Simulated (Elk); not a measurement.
**MnRh: a list in the functional**

Aim: see how far moments and order energies of MnRh move with the functional, and what each set costs.

Method: several functionals; all-electron APW+lo, Dirac cores, scalar-relativistic bands, in Elk 11.2.3 (patched build).

**1. The structure**

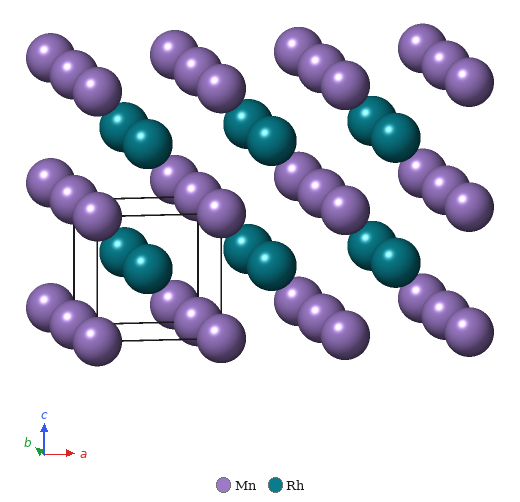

The cell as given, slightly off an axis (manganese light purple, rhodium blue). 3×2×2 cells are drawn. Some periodic images of atoms are drawn too.

**2. Set 1 (LDA (Perdew-Wang)), start ferro +**

Each set takes another functional on the same cell and mesh.

The last three numbers of an atom's line are a seed field in its sphere. It points against the wanted moment and shrinks by the factor reducebf each loop.

The input, elk.in:

```
tasks
  0

xctype
  3

rgkmax
  7.0

nempty
  12

swidth
  0.002

reducebf
  0.5

epsengy
  1e-05

maxscl
  100

lmaxi
  3

spinpol
  .true.

sppath
  './'

avec
  5.75232632336 0.00000000000 0.00000000000
  0.00000000000 5.75232632336 0.00000000000
  0.00000000000 0.00000000000 5.75232632336

atoms
  2
  'Mn.in'
  1
  0.0000000000 0.0000000000 0.0000000000   0.000000 0.000000 -0.175000
  'Rh.in'
  1
  0.5000000000 0.5000000000 0.5000000000   0.000000 0.000000 0.000000

ngridk
  8 8 8
```

Run with:

```sh
$ OMP_NUM_THREADS=2 elk
```

Numbers of over 12 decimals in the logs are rounded to 6 here.

The program printed:

```text
┌─────────────────────────┐
│ Elk code version 11.2.3 │
└─────────────────────────┘

All units are atomic (Hartree, Bohr, etc.)

┌─────────────────────────────────────────────────┐
│ Ground-state run starting from atomic densities │
└─────────────────────────────────────────────────┘

Lattice vectors :
   5.752326323       0.000000000       0.000000000
   0.000000000       5.752326323       0.000000000
   0.000000000       0.000000000       5.752326323

Species : 1 (Mn)
 parameters loaded from : Mn.in
 name : manganese
 nuclear charge    :   -25.00000000
 electronic charge :    25.00000000
 atomic mass :    100145.9370
 muffin-tin radius :    2.367197149
 number of radial points in muffin-tin :    497
 inner part over the whole radius :   0.9838391674E-02
 number on inner part of muffin-tin    :    350
 approximate nuclear radius :   0.7074591925E-04
 number of mesh points to nuclear radius :    166
 atomic positions (lattice), magnetic fields (Cartesian) :
  1 :   0.00000000  0.00000000  0.00000000    0.00000000  0.00000000 -0.17500000

Species : 2 (Rh)
 parameters loaded from : Rh.in
 name : rhodium
 nuclear charge    :   -45.00000000
 electronic charge :    45.00000000
 atomic mass :    187585.2511
 muffin-tin radius :    2.564463578
 number of radial points in muffin-tin :    597
 inner part over the whole radius :   0.9971196642E-02
 number on inner part of muffin-tin    :    425
 approximate nuclear radius :   0.8524867730E-04
 number of mesh points to nuclear radius :    212
 atomic positions (lattice), magnetic fields (Cartesian) :
  1 :   0.50000000  0.50000000  0.50000000    0.00000000  0.00000000  0.00000000

Total number of atoms per unit cell :    2
Total muffin-tin volume :    126.2082717
 ratio of muffin-tin to unit cell volume :   0.6630667861

Spin treatment :
 spin-polarised
 global magnetic field (Cartesian) :    0.000000000       0.000000000       0.000000000
 collinear magnetisation in z-direction

Number of Bravais lattice symmetries :   48
Number of crystal symmetries         :   48
Crystal has inversion symmetry
Real symmetric eigensolver will be used

k-point grid :      8     8     8
k-point offset :    0.000000000       0.000000000       0.000000000
k-point set is reduced with full crystal symmetry group
Total number of k-points :       35

Muffin-tin radius times maximum |G+k| :    7.000000000
 using average radius
Maximum |G+k| for APW functions       :    2.838800310
Maximum (1/2)|G+k|²                   :    4.029393600
Maximum |G| for potential and density :    12.00000000
Constant for pseudocharge density :    8
 order of it for each species :   15  15
 order of it for pair densities of each species (exact exchange by exxq0 0: 15) :    9  11
Radial integration step length :    1

G-vector grid sizes :     24    24    24
Number of G-vectors :     5497

Maximum angular momentum used for
 APW functions            :    8
 outer part of muffin-tin :    6
 inner part of muffin-tin :    3

Number of empty states         :     24
Total number of valence states :     82
Total number of core states    :     38

Third-order local-orbitals added for an l without core states : T
Total number of local-orbitals :     41

Exchange-correlation functional :      3     0     0
 Perdew-Wang/Ceperley-Alder, Phys. Rev. B 45, 13244 (1992)
 gradient requirement :    0
 local density approximation (LDA)

Smearing type :    3
 Fermi-Dirac
Smearing width :   0.2000000000E-02
Effective electronic temperature (K) :    631.5500496

Mixing type :    3
 Broyden mixing, J. Phys. A: Math. Gen. 17, L317 (1984)

Kohn-Sham potential initialised from atomic data

┌──────────────────────────────┐
│ Self-consistent loop started │
└──────────────────────────────┘

┌─────────────────┐
│ Loop number : 1 │
└─────────────────┘

Energies :
 Fermi                       :     0.200975
 sum of occupied eigenvalues :     -3531.1649104048
 electron kinetic            :      6143.1358112897
 core electron kinetic       :      5879.7589510755
 Coulomb                     :     -11895.893879045
 Coulomb potential           :     -9443.5719045551
 nuclear-nuclear             :     -810.38467976315
 electron-nuclear            :     -12754.903473194
 Hartree                     :      1669.3942739127
 Madelung                    :     -7174.1079267674
 xc potential                :     -230.61663816939
 xc effective B-field        :    -0.104357
 external B-field            :      0.000000
 exchange                    :     -177.65564524187
 correlation                 :     -6.346980
 electron entropic           :    -0.10922769720042E-02
 total energy                :     -5936.7617853171
 (external B-field energy excluded from total)

Density of states at Fermi energy :    85.71328685
 (states/Hartree/unit cell)

Estimated indirect band gap :   0.1078848909E-02
 from k-point 13 to k-point 9
Estimated direct band gap   :   0.4711228535E-02
 at k-point 17

Charges :
 core                        :    38.00000000
 valence                     :    32.00000000
 interstitial                :    2.481511436
 muffin-tins (core leakage)
  species : 1 (Mn)
   atom 1                    :    24.95430054     ( -0.3583061506E-05)
  species : 2 (Rh)
   atom 1                    :    42.56418802     ( -0.5273441811E-05)
 total in muffin-tins        :    67.51848856
 total calculated charge     :    69.99976155
 total charge                :    70.00000000
 error                       :   0.2384453706E-03

Moments :
 interstitial                :   0.1974445430E-01
 muffin-tins
  species : 1 (Mn)
   atom 1                    :    2.399124747
  species : 2 (Rh)
   atom 1                    :   0.2721013942
 total in muffin-tins        :    2.671226141
 total moment                :    2.690970595

[... earlier loops left out ...]

┌──────────────────┐
│ Loop number : 21 │
└──────────────────┘

Energies :
 Fermi                       :     0.305209
 sum of occupied eigenvalues :     -3526.2217608579
 electron kinetic            :      6151.7321387487
 core electron kinetic       :      5880.3257497799
 Coulomb                     :     -11904.466979023
 Coulomb potential           :     -9433.4660886771
 nuclear-nuclear             :     -810.38467976315
 electron-nuclear            :     -12782.848021080
 Hartree                     :      1688.7657218203
 Madelung                    :     -7187.7339346843
 xc potential                :     -244.27413477638
 xc effective B-field        :    -0.213676
 external B-field            :      0.000000
 exchange                    :     -178.14484805428
 correlation                 :     -6.349111
 electron entropic           :    -0.75392359493130E-03
 total energy                :     -5937.2295536099
 (external B-field energy excluded from total)

Density of states at Fermi energy :    60.53931845
 (states/Hartree/unit cell)

Estimated indirect band gap :   0.5384725130E-04
 from k-point 9 to k-point 12
Estimated direct band gap   :   0.3872240466E-02
 at k-point 21

Charges :
 core                        :    38.00000000
 valence                     :    32.00000000
 interstitial                :    2.191667702
 muffin-tins (core leakage)
  species : 1 (Mn)
   atom 1                    :    23.75489272     ( -0.3583061140E-05)
  species : 2 (Rh)
   atom 1                    :    44.05343957     ( -0.5274595129E-05)
 total in muffin-tins        :    67.80833230
 total calculated charge     :    69.99974403
 total charge                :    70.00000000
 error                       :   0.2559749233E-03

Moments :
 interstitial                :   0.8152413035E-01
 muffin-tins
  species : 1 (Mn)
   atom 1                    :    3.422425652
  species : 2 (Rh)
   atom 1                    :   0.6076752619
 total in muffin-tins        :    4.030100914
 total moment                :    4.111625045

┌──────────────────────────────┐
│ Self-consistent loop stopped │
└──────────────────────────────┘

Wrote STATE.OUT
```

Wall time 43 s (2 threads of Arm Neoverse V1, shared host); peak memory 0.11 GiB.

Spin moment in the muffin-tin sphere by atom:

| atom | spin moment in the muffin-tin sphere (μB) |
| --- | --- |
| Mn1 | 3.42 |
| Rh2 | 0.61 |

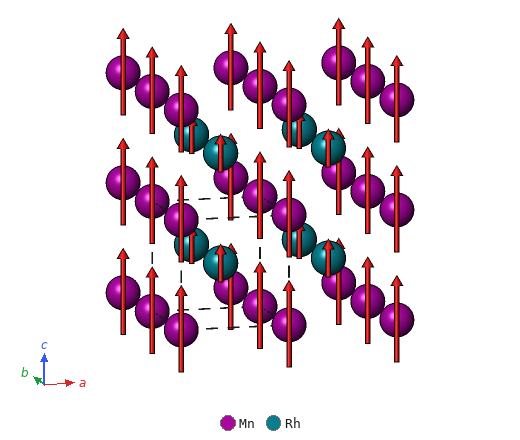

Spin moment in the muffin-tin sphere as arrows, the longest 3.42 μB. Up and down stand for the sign. Arrows give size and sign along the axis of quantisation, drawn up and down the page. Each arrow also spans its atom, so small moments look longer than they are. 2×2×2 cells are drawn. Some periodic images of atoms are drawn too.

This step gave:

| Item | Value |
| --- | --- |
| magnetization | 4.112 μB |
| final state | ferromagnetic |

After 21 cycles the largest moment stands at 3.42 μB.

**3. Set 1 (LDA (Perdew-Wang)), start antiferro q=(1/2,1/2,1/2) +-**

The second start gives the energy difference between the two end states, the quantity that is followed from set to set. Its q is in fractions of the reciprocal vectors of the first run's cell.

The input, elk.in:

```
tasks
  0

xctype
  3

rgkmax
  7.0

nempty
  12

swidth
  0.002

reducebf
  0.5

epsengy
  1e-05

maxscl
  100

lmaxi
  3

spinpol
  .true.

sppath
  './'

avec
  11.50465264672 0.00000000000 0.00000000000
  5.75232632336 5.75232632336 0.00000000000
  5.75232632336 0.00000000000 5.75232632336

atoms
  2
  'Mn.in'
  2
  0.0000000000 0.0000000000 0.0000000000   0.000000 0.000000 -0.175000
  0.5000000000 0.0000000000 0.0000000000   0.000000 0.000000 0.175000
  'Rh.in'
  2
  0.7500000000 0.5000000000 0.5000000000   0.000000 0.000000 0.000000
  0.2500000000 0.5000000000 0.5000000000   0.000000 0.000000 0.000000

ngridk
  4 8 8
```

Run with:

```sh
$ OMP_NUM_THREADS=2 elk
```

The program printed:

```text
┌─────────────────────────┐
│ Elk code version 11.2.3 │
└─────────────────────────┘

All units are atomic (Hartree, Bohr, etc.)

┌─────────────────────────────────────────────────┐
│ Ground-state run starting from atomic densities │
└─────────────────────────────────────────────────┘

Lattice vectors :
   11.50465265       0.000000000       0.000000000
   5.752326323       5.752326323       0.000000000
   5.752326323       0.000000000       5.752326323

Species : 1 (Mn)
 muffin-tin radius :    2.367197149
 atomic positions (lattice), magnetic fields (Cartesian) :
  1 :   0.00000000  0.00000000  0.00000000    0.00000000  0.00000000 -0.17500000
  2 :   0.50000000  0.00000000  0.00000000    0.00000000  0.00000000  0.17500000

Species : 2 (Rh)
 muffin-tin radius :    2.564463578
 atomic positions (lattice), magnetic fields (Cartesian) :
  1 :  -0.25000000  0.50000000  0.50000000    0.00000000  0.00000000  0.00000000
  2 :   0.25000000  0.50000000  0.50000000    0.00000000  0.00000000  0.00000000

Total number of atoms per unit cell :    4
Total muffin-tin volume :    252.4165434
 ratio of muffin-tin to unit cell volume :   0.6630667861

Spin treatment :
 spin-polarised
 global magnetic field (Cartesian) :    0.000000000       0.000000000       0.000000000
 collinear magnetisation in z-direction

Number of Bravais lattice symmetries :   48
Number of crystal symmetries         :   96
Crystal has inversion symmetry
Real symmetric eigensolver will be used

k-point grid :      4     8     8
k-point offset :    0.000000000       0.000000000       0.000000000
k-point set is reduced with full crystal symmetry group
Total number of k-points :       19

Muffin-tin radius times maximum |G+k| :    7.000000000
 using average radius
[...]
Coulomb                     :     -23808.907671897
 Coulomb potential           :     -18866.668760909
 nuclear-nuclear             :     -1620.7693595263
 electron-nuclear            :     -25565.962471105
 Hartree                     :      3377.8241587340
 Madelung                    :     -14375.573291443
 xc potential                :     -488.56820029715
 xc effective B-field        :    -0.418338
 external B-field            :      0.000000
 exchange                    :     -356.29681028890
 correlation                 :     -12.699536651314
 electron entropic           :    -0.22595478590664E-02
 total energy                :     -11874.455078954
 (external B-field energy excluded from total)

Density of states at Fermi energy :    176.5814186
 (states/Hartree/unit cell)

Estimated indirect band gap :   0.6762048266E-03
 from k-point 17 to k-point 7
Estimated direct band gap   :   0.8075972947E-02
 at k-point 18

Charges :
 core                        :    76.00000000
 valence                     :    64.00000000
 interstitial                :    4.361110654
 muffin-tins (core leakage)
  species : 1 (Mn)
   atom 1                    :    23.75796895     ( -0.3583061076E-05)
   atom 2                    :    23.75796895     ( -0.3583061076E-05)
  species : 2 (Rh)
   atom 1                    :    44.06147572     ( -0.5274571087E-05)
   atom 2                    :    44.06147572     ( -0.5274571087E-05)
 total in muffin-tins        :    135.6388893
 total calculated charge     :    139.9987304
 total charge                :    140.0000000
 error                       :   0.1269644458E-02

Moments :
 interstitial                :   0.5427377547E-16
 muffin-tins
  species : 1 (Mn)
   atom 1                    :    3.450987579
   atom 2                    :   -3.450987579
  species : 2 (Rh)
   atom 1                    :  -0.3549685094E-21
   atom 2                    :  -0.3549685094E-21
 total in muffin-tins        :  -0.7099370187E-21
 total moment                :   0.5427306553E-16

┌──────────────────────────────┐
│ Self-consistent loop stopped │
└──────────────────────────────┘

Wrote STATE.OUT
```

It took 1.8 min on 2 threads; peak memory 0.21 GiB; 3.5 min of CPU time.

Spin moment in the muffin-tin sphere by atom:

| atom | spin moment in the muffin-tin sphere (μB) |
| --- | --- |
| Mn1 | 3.45 |
| Mn2 | -3.45 |
| Rh3 | 0.00 |
| Rh4 | 0.00 |

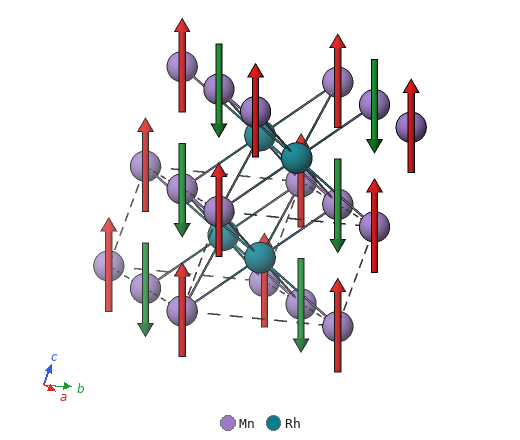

Spin moment in the muffin-tin sphere as arrows, the longest 3.45 μB. Up and down stand for the sign. Arrows give size and sign along the axis of quantisation, drawn up and down the page. The two directions have two colours. Bonds to atoms that aren't drawn are left out. 1×1×2 cells are drawn. Some periodic images of atoms are drawn too.

Read from the output:

```
magnetization : 0 μB
final state   : antiferromagnetic
```

This start lies +54.8 meV a seeded atom from the first; its largest moment is 3.45 μB.

**4. Set 2 (PBE), start ferro +**

The input, elk.in:

```
tasks
  0

xctype
  20

rgkmax
  7.0

nempty
  12

swidth
  0.002

reducebf
  0.5

epsengy
  1e-05

maxscl
  100

lmaxi
  3

spinpol
  .true.

sppath
  './'

avec
  5.75232632336 0.00000000000 0.00000000000
  0.00000000000 5.75232632336 0.00000000000
  0.00000000000 0.00000000000 5.75232632336

atoms
  2
  'Mn.in'
  1
  0.0000000000 0.0000000000 0.0000000000   0.000000 0.000000 -0.175000
  'Rh.in'
  1
  0.5000000000 0.5000000000 0.5000000000   0.000000 0.000000 0.000000

ngridk
  8 8 8
```

Run with:

```sh
$ OMP_NUM_THREADS=2 elk
```

The program printed:

```text
┌─────────────────────────┐
│ Elk code version 11.2.3 │
└─────────────────────────┘

All units are atomic (Hartree, Bohr, etc.)

┌─────────────────────────────────────────────────┐
│ Ground-state run starting from atomic densities │
└─────────────────────────────────────────────────┘

Lattice vectors :
   5.752326323       0.000000000       0.000000000
   0.000000000       5.752326323       0.000000000
   0.000000000       0.000000000       5.752326323

Species : 1 (Mn)
 muffin-tin radius :    2.367197149
[...]
total in muffin-tins        :    67.79739819
 total calculated charge     :    69.99975246
 total charge                :    70.00000000
 error                       :   0.2475350859E-03

Moments :
 interstitial                :   0.6854888850E-01
 muffin-tins
  species : 1 (Mn)
   atom 1                    :    3.513636930
  species : 2 (Rh)
   atom 1                    :   0.5611042847
 total in muffin-tins        :    4.074741215
 total moment                :    4.143290103

┌──────────────────────────────┐
│ Self-consistent loop stopped │
└──────────────────────────────┘

Wrote STATE.OUT

[key lines of the parts left out:]
total energy                :     -5943.9258046723
```

The job ended after 84 s (2 threads; peak memory 0.19 GiB; 2.7 min of CPU time).

Numbers from this step:

* magnetization: 4.143 μB
* final state: ferromagnetic
* largest moment: 3.514 μB

The largest moment moves by +0.09 μB from set 1, at 2.0 times its CPU time.

**5. Set 2 (PBE), start antiferro q=(1/2,1/2,1/2) +-**

The input, elk.in:

```
tasks
  0

xctype
  20

rgkmax
  7.0

nempty
  12

swidth
  0.002

reducebf
  0.5

epsengy
  1e-05

maxscl
  100

lmaxi
  3

spinpol
  .true.

sppath
  './'

avec
  11.50465264672 0.00000000000 0.00000000000
  5.75232632336 5.75232632336 0.00000000000
  5.75232632336 0.00000000000 5.75232632336

atoms
  2
  'Mn.in'
  2
  0.0000000000 0.0000000000 0.0000000000   0.000000 0.000000 -0.175000
  0.5000000000 0.0000000000 0.0000000000   0.000000 0.000000 0.175000
  'Rh.in'
  2
  0.7500000000 0.5000000000 0.5000000000   0.000000 0.000000 0.000000
  0.2500000000 0.5000000000 0.5000000000   0.000000 0.000000 0.000000

ngridk
  4 8 8
```

Run with:

```sh
$ OMP_NUM_THREADS=2 elk
```

The program printed:

```text
┌─────────────────────────┐
│ Elk code version 11.2.3 │
└─────────────────────────┘

All units are atomic (Hartree, Bohr, etc.)

┌─────────────────────────────────────────────────┐
│ Ground-state run starting from atomic densities │
└─────────────────────────────────────────────────┘

Lattice vectors :
   11.50465265       0.000000000       0.000000000
   5.752326323       5.752326323       0.000000000
   5.752326323       0.000000000       5.752326323

Species : 1 (Mn)
 muffin-tin radius :    2.367197149
[...]
total calculated charge     :    139.9987515
 total charge                :    140.0000000
 error                       :   0.1248467921E-02

Moments :
 interstitial                :   0.5639055757E-16
 muffin-tins
  species : 1 (Mn)
   atom 1                    :    3.599269200
   atom 2                    :   -3.599269200
  species : 2 (Rh)
   atom 1                    :   0.7794870917E-21
   atom 2                    :   0.7794870917E-21
 total in muffin-tins        :   0.1558974183E-20
 total moment                :   0.5639211655E-16

┌──────────────────────────────┐
│ Self-consistent loop stopped │
└──────────────────────────────┘

Wrote STATE.OUT

[key lines of the parts left out:]
total energy                :     -11887.846893870
```

The job ended after 3.8 min (2 threads; peak memory 0.28 GiB).

Numbers from this step:

```yaml
magnetization: 0 μB
final_state: antiferromagnetic
largest_moment: 3.599 μB
```

This start lies +64.2 meV a seeded atom from the first, a change of +9.3 meV since set 1; its largest moment is 3.60 μB.

**6. Set 3 (PBEsol), start ferro +**

The input, elk.in:

```
tasks
  0

xctype
  22

rgkmax
  7.0

nempty
  12

swidth
  0.002

reducebf
  0.5

epsengy
  1e-05

maxscl
  100

lmaxi
  3

spinpol
  .true.

sppath
  './'

avec
  5.75232632336 0.00000000000 0.00000000000
  0.00000000000 5.75232632336 0.00000000000
  0.00000000000 0.00000000000 5.75232632336

atoms
  2
  'Mn.in'
  1
  0.0000000000 0.0000000000 0.0000000000   0.000000 0.000000 -0.175000
  'Rh.in'
  1
  0.5000000000 0.5000000000 0.5000000000   0.000000 0.000000 0.000000

ngridk
  8 8 8
```

Run with:

```sh
$ OMP_NUM_THREADS=2 elk
```

The program printed:

```text
┌─────────────────────────┐
│ Elk code version 11.2.3 │
└─────────────────────────┘

All units are atomic (Hartree, Bohr, etc.)

┌─────────────────────────────────────────────────┐
│ Ground-state run starting from atomic densities │
└─────────────────────────────────────────────────┘

Lattice vectors :
   5.752326323       0.000000000       0.000000000
   0.000000000       5.752326323       0.000000000
   0.000000000       0.000000000       5.752326323

Species : 1 (Mn)
 muffin-tin radius :    2.367197149
[...]
total in muffin-tins        :    67.79054240
 total calculated charge     :    69.99974705
 total charge                :    70.00000000
 error                       :   0.2529507447E-03

Moments :
 interstitial                :   0.7460516531E-01
 muffin-tins
  species : 1 (Mn)
   atom 1                    :    3.492674653
  species : 2 (Rh)
   atom 1                    :   0.5643788573
 total in muffin-tins        :    4.057053510
 total moment                :    4.131658676

┌──────────────────────────────┐
│ Self-consistent loop stopped │
└──────────────────────────────┘

Wrote STATE.OUT

[key lines of the parts left out:]
total energy                :     -5940.4544866732
```

Run time: 87 s. Hardware: 2 threads; peak memory 0.19 GiB.

This step gave:

- magnetization: 4.132 μB
- final state: ferromagnetic
- largest moment: 3.493 μB

The largest moment moves by -0.02 μB from set 2, at 1.0 times its CPU time.

(Part 1 of 2 ends here.)

[Logs and program files are shortened in this print: banners, set-up blocks, solver, clock and traceback lines can be left out without a mark of their own.]

[Logs are printed without paths, hosts, clocks, repeated set-up lines and the standing remarks that a program may print on its own settings, such as how far it seeks lower states.]

[Hosts, paths, dates, database ids (printed as entryN), source tags and the programs' standing remarks are cut or masked in the printed files.]

[Where a cell is said to come from a database of computed structures, the database is the Materials Project.]
